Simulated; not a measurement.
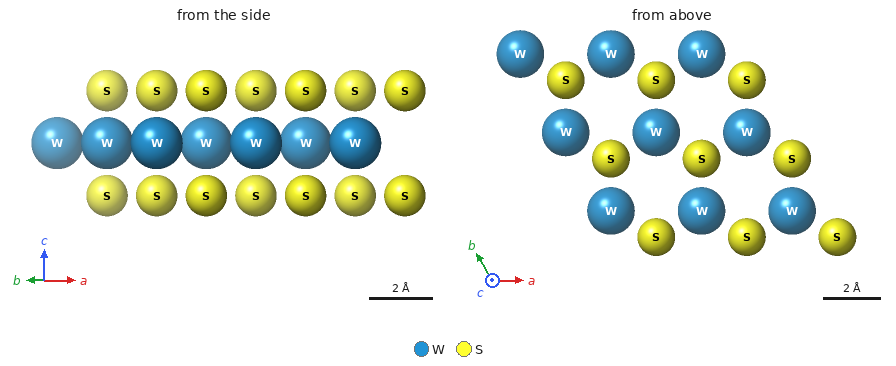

A spheres-only picture of a periodic sheet, seen from the side and from above. The surface normal points up in side views; the vacuum is left out. 3×3 cells are drawn in the plane, with atoms at the edges repeated.

The cell holds 1 W, 2 S.

Q: Which elements lie outermost on each side?

A: The top face ends in S, the bottom face in S. The two faces are alike.

Q: What height do the atoms span?

A: About 3.4 Å from the lowest to the highest atom.

Q: State the number of planes and their content from above.

A: Three planes: S / W / S.

The structure was taken from a structure listed in the Materials Project. The cell was then strained or its atoms displaced on purpose. It was run through an electronic-structure code as a DFT input.

At this level of theory the run's own cell isn't at rest (stretched, at -4 GPa and forces up to 2.2 eV/Å), so its distances can differ from those at equilibrium, the more so the softer the solid.

Run time: the r2SCAN single point behind this (3 atoms in its input) took 61 s of wall time on one thread of AMD EPYC (Zen 3), with a peak memory of 0.69 GiB. The host was shared with other jobs. The program was a development build.
